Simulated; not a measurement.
## AlN (P6_3mc): W_Al, q = −1

How does the lattice of AlN (P6_3mc) respond to W_Al at charge −1, and which states lie at the filling edge? The model is a cell of 72 host atoms with 1 Al taken out and 1 W put in.

Main program and level: unnamed code; plane-wave PAW DFT, r2SCAN; relaxation and single points of a defect supercell at fixed charge in a uniform background.

### 1. Set-up

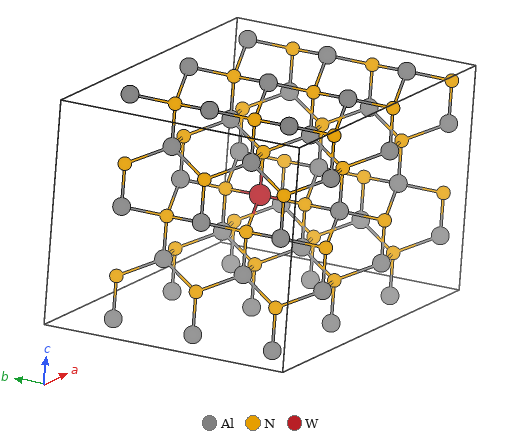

The starting structure, seen from a free direction (aluminium grey, nitrogen orange, tungsten red). Some periodic images of atoms are drawn too.

The cell holds 72 atoms: 35 Al, 36 N and 1 W. Cell: a = 9.320 Å, b = 9.320 Å, c = 9.956 Å, α = 90.0°, β = 90.0°, γ = 120.0°. It derives from AlN (space group P6_3mc). Nearest the centre at fractional (0.444, 0.556, 0.500): W34 at 0.00 Å, N11 at 1.89 Å, N43 at 1.89 Å, N35 at 1.89 Å, N40 at 1.90 Å, Al9 at 3.07 Å, Al13 at 3.07 Å, Al41 at 3.07 Å. The cell carries charge −1.

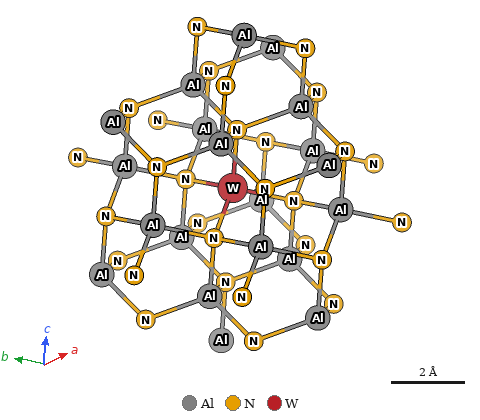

The atoms within 5 Å of the centre.

Structure file:

```xyz
72
Lattice="9.3196 0.0000 0.0000 -4.6598 8.0710 0.0000 0.0000 0.0000 9.9565" Properties=species:S:1:pos:R:3 pbc="T T T"
Al    1.5533    0.8968    2.4852
Al    0.0000    1.7936    4.9743
N     1.5533    0.8968    4.3848
N     0.0000    1.7936    1.8957
Al    1.5533    0.8968    7.4634
Al    0.0000    1.7936    9.9525
N     1.5533    0.8968    9.3631
N     0.0000    1.7936    6.8739
Al    0.0000    3.5871    2.4852
Al   -1.5533    4.4839    4.9743
N     0.0000    3.5871    4.3848
N    -1.5533    4.4839    1.8957
Al    0.0000    3.5871    7.4634
Al   -1.5533    4.4839    9.9525
N     0.0000    3.5871    9.3631
N    -1.5533    4.4839    6.8739
Al   -1.5533    6.2774    2.4852
Al   -3.1065    7.1742    4.9743
N    -1.5533    6.2774    4.3848
N    -3.1065    7.1742    1.8957
Al   -1.5533    6.2774    7.4634
Al   -3.1065    7.1742    9.9525
N    -1.5533    6.2774    9.3631
N    -3.1065    7.1742    6.8739
Al    4.6598    0.8968    2.4852
Al    3.1065    1.7936    4.9743
N     4.6598    0.8968    4.3848
N     3.1065    1.7936    1.8957
Al    4.6598    0.8968    7.4634
Al    3.1065    1.7936    9.9525
N     4.6598    0.8968    9.3631
N     3.1065    1.7936    6.8739
Al    3.1065    3.5871    2.4852
W     1.5533    4.4839    4.9743
N     3.1065    3.5871    4.3848
N     1.5533    4.4839    1.8957
Al    3.1065    3.5871    7.4634
Al    1.5533    4.4839    9.9525
N     3.1065    3.5871    9.3631
N     1.5533    4.4839    6.8739
Al    1.5533    6.2774    2.4852
Al    0.0000    7.1742    4.9743
N     1.5533    6.2774    4.3848
N     0.0000    7.1742    1.8957
Al    1.5533    6.2774    7.4634
Al    0.0000    7.1742    9.9525
N     1.5533    6.2774    9.3631
N     0.0000    7.1742    6.8739
Al    7.7663    0.8968    2.4852
Al    6.2130    1.7936    4.9743
N     7.7663    0.8968    4.3848
N     6.2130    1.7936    1.8957
Al    7.7663    0.8968    7.4634
Al    6.2130    1.7936    9.9525
N     7.7663    0.8968    9.3631
N     6.2130    1.7936    6.8739
Al    6.2130    3.5871    2.4852
Al    4.6598    4.4839    4.9743
N     6.2130    3.5871    4.3848
N     4.6598    4.4839    1.8957
Al    6.2130    3.5871    7.4634
Al    4.6598    4.4839    9.9525
N     6.2130    3.5871    9.3631
N     4.6598    4.4839    6.8739
Al    4.6598    6.2774    2.4852
Al    3.1065    7.1742    4.9743
N     4.6598    6.2774    4.3848
N     3.1065    7.1742    1.8957
Al    4.6598    6.2774    7.4634
Al    3.1065    7.1742    9.9525
N     4.6598    6.2774    9.3631
N     3.1065    7.1742    6.8739
```

Known beforehand: the electronic dielectric constant, (4.49, 4.49, 4.72), and the static one, (8.15, 8.15, 9.65), computed on the host (DFPT, PBEsol, on the r2SCAN cell), and a cell off the functional's own equilibrium shifts the ionic part.

The cell's shortest repeat is 9.3 Å.

### 2. Relaxation, r2SCAN

Random displacements of about 0.05 Å break the site symmetry at the start, so that the relaxation can reach a distorted minimum if there is one. Forces are taken at one point at (¼, ¼, ¼). The cell holds 1 electron more than the neutral one, with a uniform background that keeps it neutral on the whole.

The input, qm1.relax/input.yaml:

```yaml
crystal:
  lattice:
    - [9.31956554, 9.0e-08, 0.0]
    - [-4.65978284, 8.07098046, 0.0]
    - [0.0, 0.0, 9.95647772]
  atoms:
    - { symbol: Al, position: [0.22222222, 0.11111111, 0.24960167] }
    - { symbol: Al, position: [0.11111111, 0.22222222, 0.49960167] }
    - { symbol: "N", position: [0.22222222, 0.11111111, 0.44039833] }
    - { symbol: "N", position: [0.11111111, 0.22222222, 0.19039833] }
    - { symbol: Al, position: [0.22222222, 0.11111111, 0.74960167] }
    - { symbol: Al, position: [0.11111111, 0.22222222, 0.99960167] }
    - { symbol: "N", position: [0.22222222, 0.11111111, 0.94039833] }
    - { symbol: "N", position: [0.11111111, 0.22222222, 0.69039833] }
    - { symbol: Al, position: [0.22222222, 0.44444444, 0.24960167] }
    - { symbol: Al, position: [0.11111111, 0.55555556, 0.49960167] }
    - { symbol: "N", position: [0.22222222, 0.44444444, 0.44039833] }
    - { symbol: "N", position: [0.11111111, 0.55555556, 0.19039833] }
    - { symbol: Al, position: [0.22222222, 0.44444444, 0.74960167] }
    - { symbol: Al, position: [0.11111111, 0.55555556, 0.99960167] }
    - { symbol: "N", position: [0.22222222, 0.44444444, 0.94039833] }
    - { symbol: "N", position: [0.11111111, 0.55555556, 0.69039833] }
    - { symbol: Al, position: [0.22222222, 0.77777778, 0.24960167] }
    - { symbol: Al, position: [0.11111111, 0.88888889, 0.49960167] }
    - { symbol: "N", position: [0.22222222, 0.77777778, 0.44039833] }
    - { symbol: "N", position: [0.11111111, 0.88888889, 0.19039833] }
    - { symbol: Al, position: [0.22222222, 0.77777778, 0.74960167] }
    - { symbol: Al, position: [0.11111111, 0.88888889, 0.99960167] }
    - { symbol: "N", position: [0.22222222, 0.77777778, 0.94039833] }
    - { symbol: "N", position: [0.11111111, 0.88888889, 0.69039833] }
    - { symbol: Al, position: [0.55555556, 0.11111111, 0.24960167] }
    - { symbol: Al, position: [0.44444444, 0.22222222, 0.49960167] }
    - { symbol: "N", position: [0.55555556, 0.11111111, 0.44039833] }
    - { symbol: "N", position: [0.44444444, 0.22222222, 0.19039833] }
    - { symbol: Al, position: [0.55555556, 0.11111111, 0.74960167] }
    - { symbol: Al, position: [0.44444444, 0.22222222, 0.99960167] }
    - { symbol: "N", position: [0.55555556, 0.11111111, 0.94039833] }
    - { symbol: "N", position: [0.44444444, 0.22222222, 0.69039833] }
    - { symbol: Al, position: [0.55555556, 0.44444444, 0.24960167] }
    - { symbol: W, position: [0.44444444, 0.55555556, 0.49960167] }
    - { symbol: "N", position: [0.55555556, 0.44444444, 0.44039833] }
    - { symbol: "N", position: [0.44444444, 0.55555556, 0.19039833] }
    - { symbol: Al, position: [0.55555556, 0.44444444, 0.74960167] }
    - { symbol: Al, position: [0.44444444, 0.55555556, 0.99960167] }
    - { symbol: "N", position: [0.55555556, 0.44444444, 0.94039833] }
    - { symbol: "N", position: [0.44444444, 0.55555556, 0.69039833] }
    - { symbol: Al, position: [0.55555556, 0.77777778, 0.24960167] }
    - { symbol: Al, position: [0.44444444, 0.88888889, 0.49960167] }
    - { symbol: "N", position: [0.55555556, 0.77777778, 0.44039833] }
    - { symbol: "N", position: [0.44444444, 0.88888889, 0.19039833] }
    - { symbol: Al, position: [0.55555556, 0.77777778, 0.74960167] }
    - { symbol: Al, position: [0.44444444, 0.88888889, 0.99960167] }
    - { symbol: "N", position: [0.55555556, 0.77777778, 0.94039833] }
    - { symbol: "N", position: [0.44444444, 0.88888889, 0.69039833] }
    - { symbol: Al, position: [0.88888889, 0.11111111, 0.24960167] }
    - { symbol: Al, position: [0.77777778, 0.22222222, 0.49960167] }
    - { symbol: "N", position: [0.88888889, 0.11111111, 0.44039833] }
    - { symbol: "N", position: [0.77777778, 0.22222222, 0.19039833] }
    - { symbol: Al, position: [0.88888889, 0.11111111, 0.74960167] }
    - { symbol: Al, position: [0.77777778, 0.22222222, 0.99960167] }
    - { symbol: "N", position: [0.88888889, 0.11111111, 0.94039833] }
    - { symbol: "N", position: [0.77777778, 0.22222222, 0.69039833] }
    - { symbol: Al, position: [0.88888889, 0.44444444, 0.24960167] }
    - { symbol: Al, position: [0.77777778, 0.55555556, 0.49960167] }
    - { symbol: "N", position: [0.88888889, 0.44444444, 0.44039833] }
    - { symbol: "N", position: [0.77777778, 0.55555556, 0.19039833] }
    - { symbol: Al, position: [0.88888889, 0.44444444, 0.74960167] }
    - { symbol: Al, position: [0.77777778, 0.55555556, 0.99960167] }
    - { symbol: "N", position: [0.88888889, 0.44444444, 0.94039833] }
    - { symbol: "N", position: [0.77777778, 0.55555556, 0.69039833] }
    - { symbol: Al, position: [0.88888889, 0.77777778, 0.24960167] }
    - { symbol: Al, position: [0.77777778, 0.88888889, 0.49960167] }
    - { symbol: "N", position: [0.88888889, 0.77777778, 0.44039833] }
    - { symbol: "N", position: [0.77777778, 0.88888889, 0.19039833] }
    - { symbol: Al, position: [0.88888889, 0.77777778, 0.74960167] }
    - { symbol: Al, position: [0.77777778, 0.88888889, 0.99960167] }
    - { symbol: "N", position: [0.88888889, 0.77777778, 0.94039833] }
    - { symbol: "N", position: [0.77777778, 0.88888889, 0.69039833] }
  host:
    repeats: [3, 3, 2]
    atoms:
      - { symbol: Al, position: [0.66666667, 0.33333333, 0.49920333] }
      - { symbol: Al, position: [0.33333333, 0.66666667, 0.99920333] }
      - { symbol: "N", position: [0.66666667, 0.33333333, 0.88079667] }
      - { symbol: "N", position: [0.33333333, 0.66666667, 0.38079667] }
total_charge: -1
basis:
  ecutwfc: 500
  xc_grid: 2
hamiltonian:
  xc: r2scan
  pseudopotentials: { kind: paw, paw: { folder: soft_1 } }
kpoints:
  mp_grid: { grid: [1, 1, 1], shift: [0.25, 0.25, 0.25] }
scf:
  occupations: { method: fixed }
  max_iter: 60
output:
  forces: true
  charged_corrections:
    epsilon: [4.49, 4.49, 4.72]
    static_epsilon: [8.15, 8.15, 9.65]
    defect_position: [0.444444, 0.555556, 0.499602]
relax:
  f_tol: 0.02
  max_steps: 80
  random_displacement: { amplitude: 0.05, seed: 3306 }
checkpoint:
  write: "../qm1.relax.run"
  compress: false
  write_wavefunctions: true
  write_every: 100000
```

The run is started by

```sh
> dft run input.yaml --threads 8 --pin off --max-ram 15073MiB --backend cpu --events-out ev --progress --plain --runs-dir out
```

Numbers of over 12 decimals in the logs are rounded to 6 here.

The log of the run:

```text
[... repeated set-up lines and file paths are left out, and long positions are rounded to six places ...]
Engine: dft, aarch64-unknown-linux-gnu
Pseudopotentials: kind: paw
Pseudopotential: Al, paw, valence charge 3, recommended cutoff 500 eV (meta_gga), soft_1/Al.paw
Pseudopotential: N, paw, valence charge 5, recommended cutoff 500 eV (meta_gga), soft_1/N.paw
Pseudopotential: W, paw, valence charge 14, recommended cutoff 500 eV (meta_gga), soft_1/W.paw
Functional definition: r2SCAN
  parameter k0 = 0.174
  parameter k1 = 0.065
  parameter a1 = 4.9479
  exchange = r2scan_x(k0 = k0, k1 = k1, a1 = a1)
  correlation = r2scan_c
Crystal: 72 atoms, lattice volume = 748.907 Å³
Basis set: ecut = 500 eV, 18913 PW (Γ), exchange–correlation on 144×144×150 points (8 copies of the dense FFT grid, shifted against one another)
Bands: 222, of which v1, the nominal top of the filled ones, is band 150 counted from 1 (149 counted from 0)
Symmetry: 1 space group operations
k-points: 1
Non-local potential: Al, projectors of the file, l = 0: 2, l = 1: 2, l = 2: 1
Non-local potential: N, projectors of the file, l = 0: 2, l = 1: 2, l = 2: 1
Non-local potential: W, projectors of the file, l = 0: 3, l = 1: 2, l = 2: 2, l = 3: 1
PAW form: soft (Blöchl's): semilocal exchange-correlation on the pseudo side does not see the compensation charge
PAW frozen core: Al, regenerated for the run's functional (the file was generated under x = pbe(κ = 0.804, μ = 0.219515), c = pbe(β = 0.066725))
PAW frozen core: N, regenerated for the run's functional (the file was generated under x = pbe(κ = 0.804, μ = 0.219515), c = pbe(β = 0.066725))
PAW frozen core: W, regenerated for the run's functional (the file was generated under x = pbe(κ = 0.804, μ = 0.219515), c = pbe(β = 0.066725))
PAW one-centre angular grid: Al, 302 points (default); XC on 160 Gauss nodes
PAW one-centre angular grid: N, 302 points (default); XC on 160 Gauss nodes
PAW one-centre angular grid: W, 590 points (default); XC on 160 Gauss nodes
Initial density: superposition of atomic densities (chi_scale 0.1, normalization cell, long waves kept (reshape's long-wave potential 0.03 eV rms))
Initial wavefunctions: pseudopotential atomic-orbital guess
Functional: x = r2scan, c = r2scan; τ floored in thin density (d = 2e-4 eV/Å³)
SCF iter   1: F=—  HF=-43295.014391 eV  |F-HF|=—  |Δ(HF+E_count)|=         —  Δρ=1.31e-1  dr2=1.58e2  dr2_τ=1.93e1  ethr=3.10e-3  ⟨swp⟩=5.0  Hψ=835  notcnv=0  defer=68
preconditioner: auto → Resta (q_TF=auto, 2.342 Å⁻¹)  ε∞=3.4  [insulator: Δε(μ)=0.152 eV  Ē_g=15.011 eV  n_scr=162 (ndim 8)  ℏωp=23.2 eV  f_vac=0.000  ε∞_Penn≈3.4]
SCF iter   2: F=—  HF=-43257.462864 eV  |F-HF|=—  |Δ(HF+E_count)|=    3.76e1  Δρ=4.69e-2  dr2=1.13e1  dr2_τ=3.51e0  ethr=3.10e-3  ⟨swp⟩=4.0  Hψ=540  notcnv=0  defer=65
SCF iter   3: F=—  HF=-43261.103738 eV  |F-HF|=—  |Δ(HF+E_count)|=    3.64e0  Δρ=2.36e-2  dr2=2.84e0  dr2_τ=1.69e-1  ethr=3.10e-3  ⟨swp⟩=3.0  Hψ=324  notcnv=0  defer=69
SCF iter   4: F=—  HF=-43261.827324 eV  |F-HF|=—  |Δ(HF+E_count)|=   7.24e-1  Δρ=1.19e-2  dr2=2.78e0  dr2_τ=2.58e-1  ethr=9.47e-4  ⟨swp⟩=4.0  Hψ=318  notcnv=0  defer=70
SCF iter   5: F=—  HF=-43261.415823 eV  |F-HF|=—  |Δ(HF+E_count)|=   4.12e-1  Δρ=3.05e-3  dr2=8.61e-2  dr2_τ=4.79e-3  ethr=9.27e-4  ⟨swp⟩=3.0  Hψ=237  notcnv=0  defer=70
SCF iter   6: F=—  HF=-43261.412203 eV  |F-HF|=—  |Δ(HF+E_count)|=   3.62e-3  Δρ=1.19e-3  dr2=1.36e-2  dr2_τ=1.13e-3  ethr=2.87e-5  ⟨swp⟩=3.0  Hψ=382  notcnv=0  defer=70
SCF iter   7: F=—  HF=-43261.412415 eV  |F-HF|=—  |Δ(HF+E_count)|=   2.12e-4  Δρ=4.94e-4  dr2=2.00e-3  dr2_τ=2.44e-4  ethr=4.55e-6  ⟨swp⟩=2.0  Hψ=242  notcnv=0  defer=70
SCF iter   8: F=—  HF=-43261.411834 eV  |F-HF|=—  |Δ(HF+E_count)|=   5.81e-4  Δρ=2.07e-4  dr2=2.82e-4  dr2_τ=1.81e-5  ethr=6.67e-7  ⟨swp⟩=2.0  Hψ=280  notcnv=0  defer=70
[...]
relax step  18: F+E_penalty+E_count = -43265.61458766 eV  Δ(F+E_penalty+E_count) = -2.983e-3 eV  max|allowed force component| = 3.404e-2 eV/Å  Δτ_max = 0.0132 Å  (5 SCF iters, dr2 threshold 9.48e-6 eV, accepted)
relax step  19: F+E_penalty+E_count = -43265.61486638 eV  Δ(F+E_penalty+E_count) = -2.787e-4 eV  max|allowed force component| = 1.101e-2 eV/Å  Δτ_max = 0.0039 Å  (6 SCF iters, accepted)
NSCF: frozen V_eff on 1 k-points
[...]
SCF 20 converged in 2 iterations: F = -43265.614866 eV  dr2 = 5.23e-9
NSCF: frozen V_eff on 1 k-points
[...]
SCF converged after 2 iterations
Free energy (F): -43265.614866 eV
Harris-Foulkes:  -43265.614866 eV  (|F-HF|=3.42e-9)
Internal energy: -43265.614866 eV  (E = F + TS)
E sigma→0 (E₀):  -43265.614866 eV
Fermi energy:    10.647082 eV
--- Per-component energies (eV) ---
  E_band       = 222.385583
  E_kinetic    = 6105.744780
  E_local      = -9028.293152  (includes V_loc(G=0)·N_el)
  E_nonlocal   = 1542.085559
  E_hartree    = 3449.995120
  E_xc         = -3693.011627
  E_vxc        = -4480.883169  (∫ρ·V_xc dr)
  E_paw        = -29914.955691  (= ΣΔE_a)
  E_vpaw       = -1055.416798  (= ΣTr[D̂ρ^β])
  E_aug_tail   = 0.000469  (compensation charges beyond the density's cutoff)
  E_vtau       = 239.157868  (kinetic-family band-sum trace: ∫τ·v_τ [+ j·A + Jᵃ·Aᵃ] dr)
  E_ewald      = -11723.424054
  E_core_change = -3.756270  (= ΣΔE_core)
  E_smearing   = -0.000000  (= −TS)
  E_closure    = -0.000000  (closes the sum)
  E_deformation_potential = -17.553064  (in the stress; not in F)
  Σ components = -43265.614866   (vs F -43265.614866, Δ=0.00e0)
--- Forces (eV/Å), atoms counted from 1 ---
  atom   1  Al     0.00099037    -0.00238027    -0.00040089
  atom   2  Al    -0.00195434     0.00288331    -0.00191594
  [... 6 atoms left out ...]
  atom   9  Al    -0.00064543     0.00364218     0.00377790
  [... 1 atom left out ...]
  atom  11  N     -0.00517491    -0.00655234    -0.00500857
  [... 1 atom left out ...]
  atom  13  Al    -0.00087378     0.00455587    -0.00005812
  [... 20 atoms left out ...]
  atom  34  W     -0.00007599     0.01039183    -0.00464597
  atom  35  N     -0.00674359     0.00392152     0.00827714
  [... 1 atom left out ...]
  atom  37  Al     0.00055059    -0.00001797     0.00622330
  [... 2 atoms left out ...]
  atom  40  N     -0.00452336    -0.00267394    -0.00038095
  atom  41  Al    -0.00339341    -0.00162203     0.00448762
  [... 1 atom left out ...]
  atom  43  N      0.00057221     0.00428680    -0.00294398
  [... 1 atom left out ...]
  atom  45  Al    -0.00655546     0.00108806    -0.00399219
  [... 27 atoms left out ...]
  max |Σ_I F_I| component: 1.31e-3 eV/Å
--- Charged-cell corrections in eV (Makov–Payne, q = -1.000 e, ε = [8.150, 8.150, 9.650]) ---
  F (periodic)     = -43265.614866  (uncorrected; the corrections below are reported, never added to it)
  E_corr1          = +0.262777  (monopole, q²α_M/2ε̄L, of the cell on which ε is isotropic)
  F Makov-Payne    = -43265.352089  (F + E_corr1; no measured alignment; for a localised charge, not one spread in a band: unchecked)
  no potential alignment in this run, which stands beside a crystal: run the host's input off dft write-host-input, and read the two finished runs by dft place-levels (neither reads a slab, a wire or a sheet, whose cell leaves a vacuum)
--- Band table (eV) ---
  k-point 0: bands = ["-65.4296", "-29.7543", "-29.2051", "-28.5907", [... 214 left out ...] "18.1124", "18.2010", "18.2605", "18.3469"]
--- Relaxed structure (19 steps of the walk, 17 accepted, 0 SCFs on fresh bases) ---
  F+E_penalty+E_count = -43265.61486638 eV   max|allowed force component| = 1.101e-2 eV/Å
  atoms:
    - { symbol: Al, position: [0.222781, 0.110096, 0.249415] }
    - { symbol: Al, position: [0.110518, 0.218147, 0.496853] }
    [... 6 atoms left out ...]
    - { symbol: Al, position: [0.223743, 0.441610, 0.244883] }
    [... 1 atom left out ...]
    - { symbol: N, position: [0.211571, 0.430192, 0.431205] }
    [... 1 atom left out ...]
    - { symbol: Al, position: [0.209502, 0.441731, 0.757031] }
    [... 20 atoms left out ...]
    - { symbol: W, position: [0.431570, 0.572326, 0.534835] }
    - { symbol: N, position: [0.559324, 0.441527, 0.429603] }
    [... 1 atom left out ...]
    - { symbol: Al, position: [0.557243, 0.442509, 0.752251] }
    [... 2 atoms left out ...]
    - { symbol: N, position: [0.441180, 0.555545, 0.724522] }
    - { symbol: Al, position: [0.559092, 0.776902, 0.243327] }
    [... 1 atom left out ...]
    - { symbol: N, position: [0.571962, 0.789875, 0.428713] }
    [... 1 atom left out ...]
    - { symbol: Al, position: [0.555658, 0.788698, 0.755319] }
    [... 27 atoms left out ...]
```

The job ended after 2.4 min (8 threads of Arm Neoverse V1, shared host; peak memory 1.7 GiB).

(Continued in part 2 of 2.)

[Logs are printed without paths, hosts, clocks, repeated set-up lines and the standing remarks that a program may print on its own settings, such as how far it seeks lower states.]

[Hosts, paths, dates, database ids (printed as entryN), source tags and the programs' standing remarks are cut or masked in the printed files.]

[A defect's name tells the site on which it was built; relaxed atoms can leave that site.]

[For some hosts the program warned that the k-mesh of the response run may be too coarse for force constants and the static dielectric constant; such warnings are not shown here.]
